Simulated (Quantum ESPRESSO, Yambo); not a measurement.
# A GW chain in Yambo: NaC (Immm), part 3 of 3

Wanted: ground state, empty states, screening and self-energy for NaC (Immm).

Quantum ESPRESSO 7.5 and Yambo 5.3.0; PBE and many-body steps on it, plane waves. Known limits of the many-body steps: not at the basis limit.

So far. Step 3 (Bands along the symmetry lines): The gap is 3.485 eV, −0.007 eV from the run before at this level. Step 4 (Empty states on the mesh, 4×4×4 mesh, 119 bands): On this mesh the gap is 3.485 eV.

### 6. Screening and self-energy, 4×4×4 mesh, 119 bands, screening to 122.5 eV

Now the one-shot GW correction: screening in the RPA, then the self-energy of the levels asked for.

This step: G0W0 on PBE, plane waves, norm-conserving pseudopotentials.

Contents of gw1.in:

```
HF_and_locXC
gw0
dyson
ppa
em1d
rim_cut
RandQpts= 1000000
RandGvec= 1 RL
EXXRLvcs= 76 Ry
VXCRLvcs= 304 Ry
Chimod= "HARTREE"
% BndsRnXp
 1 | 119 |
%
NGsBlkXp= 9 Ry
% LongDrXp
 1 | 1 | 1 |
%
% GbndRnge
 1 | 119 |
%
DysSolver= "n"
ExtendOut
PPAPntXp= 27.21138 eV
% QPkrange
 1 | 18 | 11 | 16 |
%
```

Command:

```
> OMP_NUM_THREADS=1 mpirun -n 4 yambo -F gw1.in -J gw1 -C gw1 > gw1.log
```

Output:

```text
 Yambo, version 5.3.0

 [02] CORE Variables Setup
 =========================

  [... cell, symmetries and grids as in the set-up ...]

  [02.05] Energies & Occupations
  ==============================

  [X] === General ===
  [X] Electronic Temperature                        :  0.000000  0.000000 [eV K]
  [X] Bosonic    Temperature                        :  0.000000  0.000000 [eV K]
  [X] Finite Temperature mode                       : no
  [X] El. density                                   :  0.36004E+24 [cm-3]
  [X] Fermi Level                                   :  1.274776 [eV]

  [X] === Gaps and Widths ===
  [X] Conduction Band Min                           :  3.485024 [eV]
  [X] Valence Band Max                              :  0.000000 [eV]
  [X] Filled Bands                                  :  13
  [X] Empty Bands                                   :   14  119
  [X] Direct Gap                                    :  3.516905 [eV]
  [X] Direct Gap localized at k                     :  3
  [X] Indirect Gap                                  :  3.485024 [eV]
  [X] Indirect Gap between kpts                     :  11   3
  [X] Last valence band width                       :  0.696901 [eV]
  [X] 1st conduction band width                     :  2.361119 [eV]

 [03] Transferred momenta grid and indexing
 ==========================================

 IBZ Q-points                                      :  18
 BZ  Q-points                                      :   64

 K/Q-points units:
 rlu = crystal or reduced units; cc = cartesian coordinates; iku = interal k-units

 Q [ 1]         [rlu]:  0.000000  0.000000  0.000000
 Q [ 2]         [rlu]:  0.17156E-16 -0.73269E-18  0.25000
 Q [ 3]         [rlu]: -0.79274E-16  0.46428E-16 -0.50000
 Q [ 4]         [rlu]:  0.50755E-16  0.25000     -0.36337E-16
 Q [ 5]         [rlu]:  0.91348E-16  0.25000      0.25000
 Q [ 6]         [rlu]: -0.47566E-17  0.25000     -0.50000
 Q [ 7]         [rlu]:  0.22999E-16  0.25000     -0.25000
 Q [ 8]         [rlu]: -0.12718E-15 -0.50000      0.98349E-16
 Q [ 9]         [rlu]: -0.45998E-16 -0.50000      0.25000
 Q [10]         [rlu]: -0.28291E-15  0.50000     -0.50000
     [... 6 further rows ...]
 Q [17]         [rlu]:  0.250000 -0.250000 -0.250000
 Q [18]         [rlu]:  0.500000  0.500000 -0.500000

 [04] Coloumb potential Random Integration (RIM)
 ===============================================

  [04.01] RIM initialization
  ==========================

  * Diagonal components only detected *

  8 x (sBL volume)        :  0.063626 [a.u.]
  sBZ random points       :  1000000
  Points outside the sBZ  :   7973336
  RL volume               :  0.509004 [a.u.]
  Integrated volume       :  0.510707 [a.u.]

  [04.02] RIM integrals
  =====================

  Gamma point sphere radius             :  0.072415 [a.u.]
  Points outside the sphere             :   800524
  [Int_sBZ(q=0) 1/q^2]*(Vol_sBZ)^(-1/3) =:  7.753369
                                 should be <:  7.795600

  Summary of Coulomb integrals for non-metallic bands |Q|[au] RIM/Bare

  Q [1] 0.100000E-4 0.994583 * Q [7] 0.201697 1.041502
  Q [4] 0.237138 1.090019 * Q [2] 0.251368 1.077646
  Q [12] 0.259731 1.057798 * Q [15] 0.308652 1.023203
  Q [9] 0.361450 1.029374 * Q [6] 0.389230 1.021688
  Q [17] 0.396835 1.037316 * Q [10] 0.403393 1.015151
  Q [13] 0.419049 1.019126 * Q [14] 0.437212 1.021990
  Q [5] 0.445151 1.027538 * Q [8] 0.474276 1.023417
  Q [3] 0.502736 1.018926 * Q [16] 0.503704 1.012709
  Q [18] 0.519462 1.014707 * Q [11] 0.565865 1.015286

 [05] Dipoles
 ============

  [05.01] Setup: observables and procedures
  =========================================

 [06] Dynamic Dielectric Matrix (PPA)
 ====================================

 [WR./gw1//ndb.pp]---------------------------------------------------------------
  Brillouin Zone Q/K grids (IBZ/BZ)                :   18   64   18   64
  RL vectors                                       :   7833 [WF]
  Coulomb cutoff potential                         : none
  Electronic Temperature                           :  0.000000 [K]
  Bosonic    Temperature                           :  0.000000 [K]
  PPA    diel. fun.  energies                      : Perdew, Burke & Ernzerhof(X)+Perdew, Burke & Ernzerhof(C)
  wavefunctions                                    : Perdew, Burke & Ernzerhof(X)+Perdew, Burke & Ernzerhof(C)
  Global Gauge                                     : length
  X matrix size                                    :  223
  X band range                                     :    1  119
  X e/h energy range                               : -1.000000 -1.000000 [eV]
  X Time ordering                                  : R
  X Hxc Kernel                                     : HARTREE
  X Drude frequency                                :  0.000000  0.000000
  X poles                                          :  100.0000 [o/o]
  RL vectors in the sum                            :   7833
  [r,Vnl] included                                 : yes
  Field direction                                  :  0.577350E-5  0.577350E-5  0.577350E-5
  BZ energy Double Grid                            : no
  BZ energy DbGd points                            : 0
  BZ Q point size factor                           : -1.000000
  X Optical Averaged directions                    : none

 [07] Local Exchange-Correlation + Non-Local Fock
 ================================================

 [VXC] Plane waves :   43609
 [EXS] Plane waves :   5457

 QP @ state[ 1 ] K range:   1  18
 QP @ state[ 1 ] b range:  11  16

 [xc] Functional : Perdew, Burke & Ernzerhof(X)+Perdew, Burke & Ernzerhof(C)
 [xc] LIBXC used to calculate xc functional
  PP Number of Atomic Species                      :  2
  NLCC RL compoments                               :   43609
  PP Number of Atomic Species                      :  2
  NLCC RL compoments                               :   43609

 [xc] E_xc :  -17.19306 [Ha]
      E_xc :  -34.38612 [Ry]

  Local XC kind (lXC) : Perdew, Burke & Ernzerhof(X)+Perdew, Burke & Ernzerhof(C)
  Non-Local XC kind (nlXC) : Hartree-Fock

  Corrections @ K [1] :  [eV]
 <11|nlXC|11> = -16.63727  0.22847E-16 <11|lXC|11> = -12.06280  0.18882E-15
 <12|nlXC|12> = -16.37099 -0.39375E-17 <12|lXC|12> = -13.26580  0.18882E-15
 <13|nlXC|13> = -16.55590 -0.59434E-17 <13|lXC|13> = -13.45628 -0.18882E-15
 <14|nlXC|14> = -6.106009  0.22084E-17 <14|lXC|14> = -10.72627 -0.14161E-15
 <15|nlXC|15> = -5.612899 -0.11866E-17 <15|lXC|15> = -9.622593  0.94408E-16
 <16|nlXC|16> = -6.141501  0.28456E-17 <16|lXC|16> = -11.62451  0.53786E-25

  Corrections @ K [2] :  [eV]
 <11|nlXC|11> = -16.36052  0.47419E-17 <11|lXC|11> = -12.64556  0.73254E-22
 <12|nlXC|12> = -16.27786  0.57385E-17 <12|lXC|12> = -13.08182 -0.37763E-15
 <13|nlXC|13> = -17.67168  0.55953E-17 <13|lXC|13> = -13.70830 -0.47204E-16
 <14|nlXC|14> = -4.985593 -0.42100E-18 <14|lXC|14> = -9.176758  0.87603E-23
[...]
Corrections @ K [3] :  [eV]
[...]
Corrections @ K [4] :  [eV]
[...]
Corrections @ K [5] :  [eV]
[...]
[... 12 further k-points ...]
  Corrections @ K [18] :  [eV]
[...]
<12|nlXC|12> = -16.47766 -0.26913E-18 <12|lXC|12> = -13.24375  0.23602E-16
 <13|nlXC|13> = -17.59947 -0.19132E-16 <13|lXC|13> = -13.33706 -0.59006E-16
 <14|nlXC|14> = -3.109782 -0.12148E-17 <14|lXC|14> = -6.665076 -0.23604E-16
 <15|nlXC|15> = -6.802143 -0.63874E-18 <15|lXC|15> = -13.05890 -0.53105E-16
 <16|nlXC|16> = -6.661026  0.93406E-18 <16|lXC|16> = -12.82051 -0.76707E-16

  [07.01] Hartree-Fock occupations report
  =======================================

  [Hartree-Fock] === General ===
  [Hartree-Fock] Electronic Temperature             :  0.000000  0.000000 [eV K]
  [Hartree-Fock] Bosonic    Temperature             :  0.000000  0.000000 [eV K]
  [Hartree-Fock] Finite Temperature mode            : no
  [Hartree-Fock] El. density                        :  0.36004E+24 [cm-3]
  [Hartree-Fock] Fermi Level                        :  1.274776 [eV]

  [Hartree-Fock] === Gaps and Widths ===
  [Hartree-Fock] Conduction Band Min                :  7.172074 [eV]
  [Hartree-Fock] Valence Band Max                   : -3.796516 [eV]
  [Hartree-Fock] Filled Bands                       :  13
  [Hartree-Fock] Empty Bands                        :   14  119
  [Hartree-Fock] Direct Gap                         :  11.37091 [eV]
  [Hartree-Fock] Direct Gap localized at k          :  3
  [Hartree-Fock] Indirect Gap                       :  10.96859 [eV]
  [Hartree-Fock] Indirect Gap between kpts          :  1  3
  [Hartree-Fock] Last valence band width            :  1.229379 [eV]
  [Hartree-Fock] 1st conduction band width          :  3.277631 [eV]

 [08] Dyson equation: Newton solver
 ==================================

  [08.01] G0W0 (W PPA)
  ====================

  [  GW  ] Bands range     :    1  119
  [GW/PPA] G damping       :  0.100000 [eV]

  QP @ state[ 1 ] K range:   1  18
  QP @ state[ 1 ] b range:  11  16

   Sc/G bands                                       :    1  119
   Sc/G damping                                     :  0.100000 ev
   Sc bands terminator                              : no
   Sx RL components                                 :   5457

   QP @ state[ 1 ] K range                          :   1  18
   QP @ state[ 1 ] b range                          :  11  16
   GF energies kind                                 : Perdew, Burke & Ernzerhof(X)+Perdew, Burke & Ernzerhof(C)
   GF WF`s kind                                     : Perdew, Burke & Ernzerhof(X)+Perdew, Burke & Ernzerhof(C)
   Xs energies kind                                 : Perdew, Burke & Ernzerhof(X)+Perdew, Burke & Ernzerhof(C)
   Xs WF`s kind                                     : Perdew, Burke & Ernzerhof(X)+Perdew, Burke & Ernzerhof(C)

 [11] Game Over & Game summary
```

Numbers from this step:

```
G0W0 gap on the mesh                         : 5.597 eV
starting gap on the mesh                     : 3.485 eV
k of the valence top                         : 0.25, 0.25, 0.25
k of the conduction bottom                   : 0, 0, -0.5
least direct G0W0 gap on the computed points : 5.633 eV
Z at the valence top                         : 0.7826
Z at the conduction bottom                   : 0.8408
```

The gap on the mesh goes from 3.49 eV to 5.60 eV, a correction of +2.11 eV.

Limits: finite bands, cutoff and mesh. v1 is the top filled band, c1 the lowest empty one. The levels before and after the correction (eV, zero at the valence-band top of each column):

```
           conduction bottom  valence top
Kohn-Sham               3.49         0.00
     G0W0               5.60         0.00
```

|  | level | energy (eV) |
| --- | --- | --- |
| Kohn-Sham | (0 0 -0.5) v3 | -1.540 |
| Kohn-Sham | (0 0 -0.5) v2 | -1.104 |
| Kohn-Sham | (0 0 -0.5) v1 | -0.032 |
| Kohn-Sham | (0 0 -0.5) c1 | 3.485 |
| Kohn-Sham | (0 0 -0.5) c2 | 4.793 |
| Kohn-Sham | (0 0 -0.5) c3 | 8.075 |
| Kohn-Sham | (0.25 0.25 0.25) v3 | -1.671 |
| Kohn-Sham | (0.25 0.25 0.25) v2 | -1.178 |
| Kohn-Sham | (0.25 0.25 0.25) v1 | 0.000 |
| Kohn-Sham | (0.25 0.25 0.25) c1 | 3.790 |
| Kohn-Sham | (0.25 0.25 0.25) c2 | 5.054 |
| Kohn-Sham | (0.25 0.25 0.25) c3 | 7.722 |
| G0W0 | (0 0 -0.5) v3 | -1.835 |
| G0W0 | (0 0 -0.5) v2 | -1.317 |
| G0W0 | (0 0 -0.5) v1 | -0.035 |
| G0W0 | (0 0 -0.5) c1 | 5.597 |
| G0W0 | (0 0 -0.5) c2 | 7.409 |
| G0W0 | (0 0 -0.5) c3 | 10.395 |
| G0W0 | (0.25 0.25 0.25) v3 | -2.003 |
| G0W0 | (0.25 0.25 0.25) v2 | -1.409 |
| G0W0 | (0.25 0.25 0.25) v1 | 0.000 |
| G0W0 | (0.25 0.25 0.25) c1 | 6.017 |
| G0W0 | (0.25 0.25 0.25) c2 | 7.758 |
| G0W0 | (0.25 0.25 0.25) c3 | 9.964 |

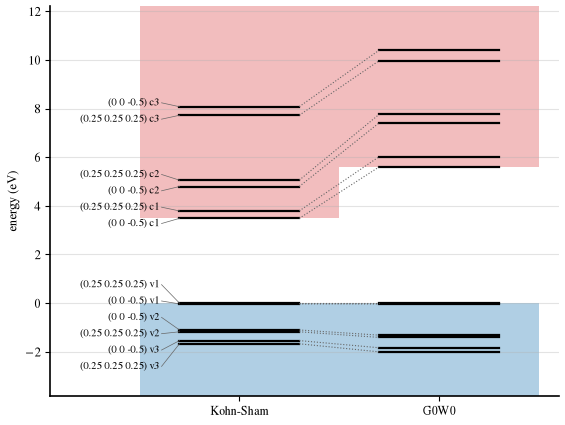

Levels before and after the correction. Shaded: valence and conduction bands.

### 7. Where the time went

Times are wall times on the hardware named with each run, good to a factor of about two.

```
                          step    time  memory (GiB)
                  ground state    22 s          0.36
bands along the symmetry lines    12 s          0.26
      empty states on the mesh    27 s          0.43
```

### 8. Summary of results

| Property | Result |
| --- | --- |
| PBE gap | 3.49 eV, indirect (only 32 meV under the direct gap) |
| G0W0 gap on the mesh | 5.60 eV |
| GW settings | 4×4×4 mesh, 119 bands, screening to 122.5 eV, Godby-Needs plasmon pole |
| known limits | not at the basis limit |

G0W0 moves the gap on the mesh from 3.49 eV to 5.60 eV (+2.11 eV), with Z of 0.78 and 0.84 at the edges. The dearest step here is «screening and self-energy». Bands and cutoff are finite, so the gap is not at the basis limit. The miss can reach some tenths of an eV and take either sign; the mesh is an error of its own.

[Paths, hosts, dates, memory and timing lines, banners, echoed tables and standing remarks are left out of the program output.]

[Logs are printed without paths, hosts, clocks, repeated set-up lines and the standing remarks that a program may print on its own settings, such as how far it seeks lower states.]

[Runs of the session that timed out or met a known fault of the program may be left out.]

[Hosts, paths, dates, database ids (printed as entryN), source tags and the programs' standing remarks are cut or masked in the printed files.]
